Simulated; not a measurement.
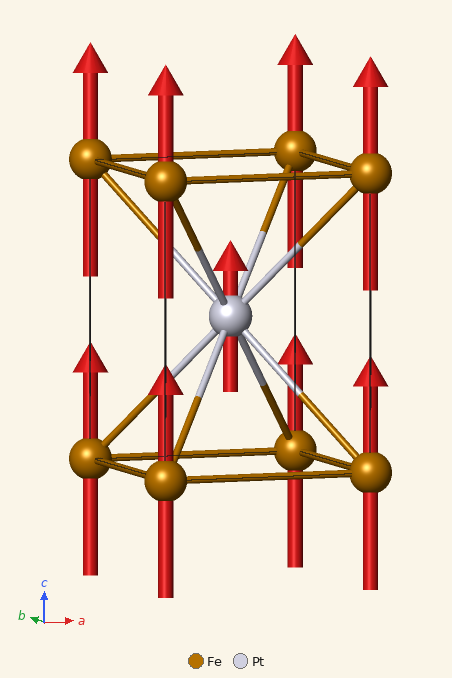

This ball-and-stick model is shown slightly off an axis. The outline marks the simulation cell. Arrows are the site magnetic moments above 0.25 μB; longer means larger, and red and blue are up and down (without spin-orbit coupling the axis itself is arbitrary).

This is the state reached for FePt. Setup: DFT PBE, scalar-relativistic, plane waves, PAW; plane-wave cutoff 420 eV, Brillouin-zone sampling on a 14×14×12 mesh, Gaussian smearing of 0.1 eV, collinear spins.

> Characterise the magnetic order.

Ferromagnetic (within this cell). Site moments: 1 Fe +3.0 μB and 1 Pt +0.4 μB. The net spin moment of the whole cell is 3.3 μB.

It goes back to a structure listed in the Materials Project, with elements exchanged, so it need not be a known form of the compound. A relaxation with DFT PBE, scalar-relativistic, plane waves, PAW gave the geometry drawn.

Timing: the PBE cell relaxation behind this (2 atoms in its input) took 2.2 min of wall time on one thread (processor not recorded). The command was `dft run input.yaml --threads 1 --pin off --max-ram 1331MiB --backend cpu --events-out ev --progress --plain --runs-dir out`. The program was a development build.
